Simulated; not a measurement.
# Phonon branches of CaO

Lime (CaO), cubic, space group Fm3̄m (No. 225), a = 4.831 Å. The phonons were computed with PBE by linear response on a 4 × 4 × 4 mesh of wavevectors (a plane-wave cutoff of 420 eV and 8 × 8 × 8 k-points), at the computed lattice constants. The density of states is smoothed a little.

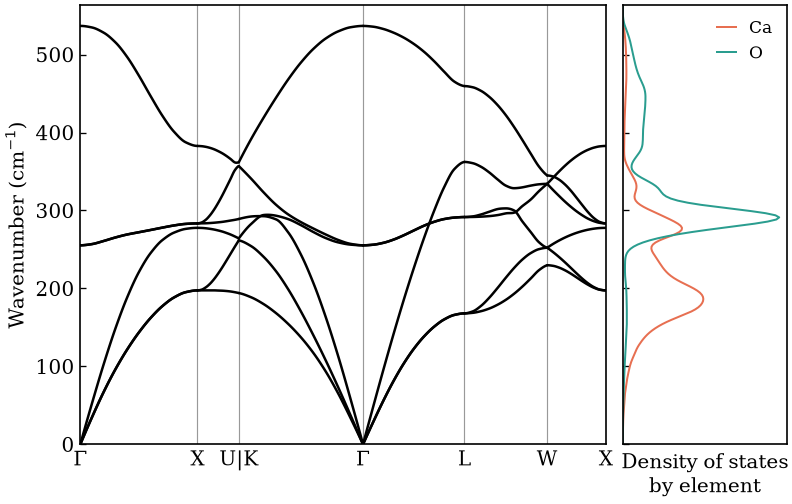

The top of the dispersion is 537 cm⁻¹, reached at Γ. In the lowest 30 % of the frequency range Ca has 86 % of the density of states, in the highest quarter O has 85 %. Half of the modes lie below 281 cm⁻¹, and the density of states is highest near 288 cm⁻¹. Along Γ–X, for example, the two lowest branches coincide: they are the transverse acoustic pair, which reaches 198 cm⁻¹ at X. The zero-point energy comes to 52 meV per atom. The LO–TO splitting is included. It puts the highest mode at Γ, approached from X, at 537 cm⁻¹; without it all modes there would lie at 255 cm⁻¹ or below.

Measured cost: 35 s on 4 threads of Arm Neoverse V1, shared host (DFPT phonons, PBE, CaO, 2 atoms, k-mesh 8×8×8, cutoff 420 eV, q-mesh 4×4×4).
